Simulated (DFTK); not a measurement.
```
Cd S
1.0
     4.15000    0.00000    0.00000
    -2.07500    3.59401    0.00000
     0.00000    0.00000    6.73700
Cd S
2 2
Direct
  0.66667 0.33333 0.50000
  0.33333 0.66667 0.00000
  0.66667 0.33333 0.87500
  0.33333 0.66667 0.37500
```

Space group P6₃mc; computed pressure about −4 GPa in this cell.

Computed with DFTK, Kohn-Sham DFT of a periodic cell, LDA, cp2k.nc.sr.LDA.v0_1.semicore.gth.

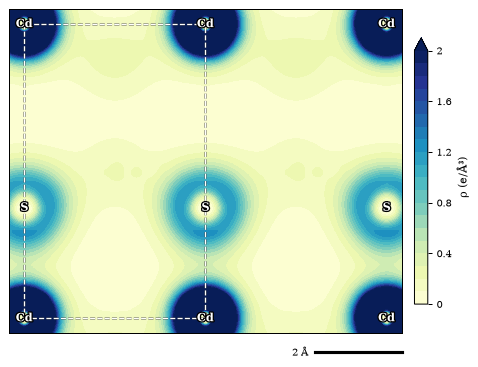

CdS. Valence pseudo-density on the (010) plane of the conventional cell.

In a pseudopotential calculation such maps are meaningful between the atoms, not at the nuclei.

What does the map show?

Answer.
- Atoms in the plane: Cd and S.
- Cd–S (2.53 Å): the density is about 0.41 e/Å³ at the midpoint.
- Between the atoms the lowest density in this plane is 0.02 e/Å³.

Metal or insulator at this level of theory?

Answer. It is gapped, with a Kohn–Sham gap of 0.87 eV on the k-point mesh (the band edges may lie off the mesh, which would make the gap smaller).

Cost: the LDA band structure behind this (4 atoms in its input) took 4.1 min on one thread of Intel Xeon Platinum 8488C (Sapphire Rapids). Command: `julia --threads=1 run.jl`. The host was shared, so the time is rough.
